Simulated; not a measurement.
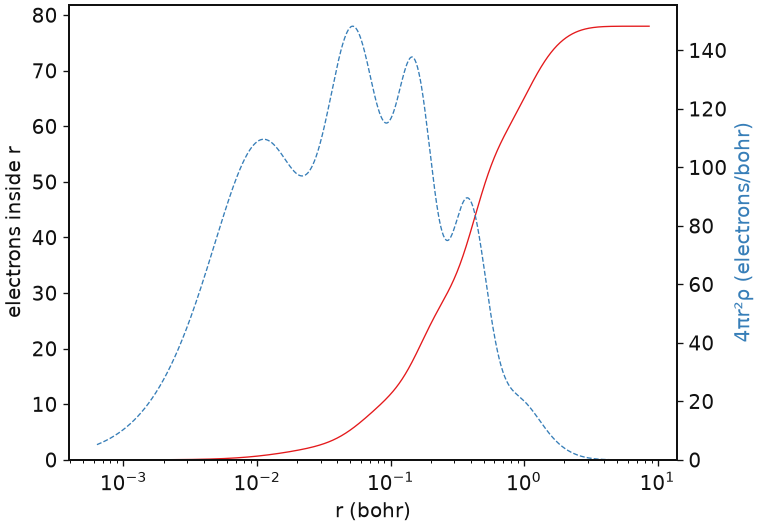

The Au⁺ ion; electrons: [Xe] 4f14 5d10. Theory: scalar-relativistic Kohn-Sham, PBE, spin-polarised, spherical densities, finite nucleus (computed with the in-house radial solver).

The plot shows the number of electrons inside radius r (solid) and the radial density 4πr²ρ (dashed).

**Describe it and give its main numbers.**

The count levels off at 78 electrons. Half of them lie within 0.375 bohr, 90 % within 1.31 bohr and 99 % within 2.62 bohr. The radial density has minima at 0.0217, 0.0932 and 0.266 bohr, where the count stands at 1.9, 11.0 and 30.0; these part the shells that the density resolves.

The run behind this took 4 s of wall time on one thread (processor not recorded).
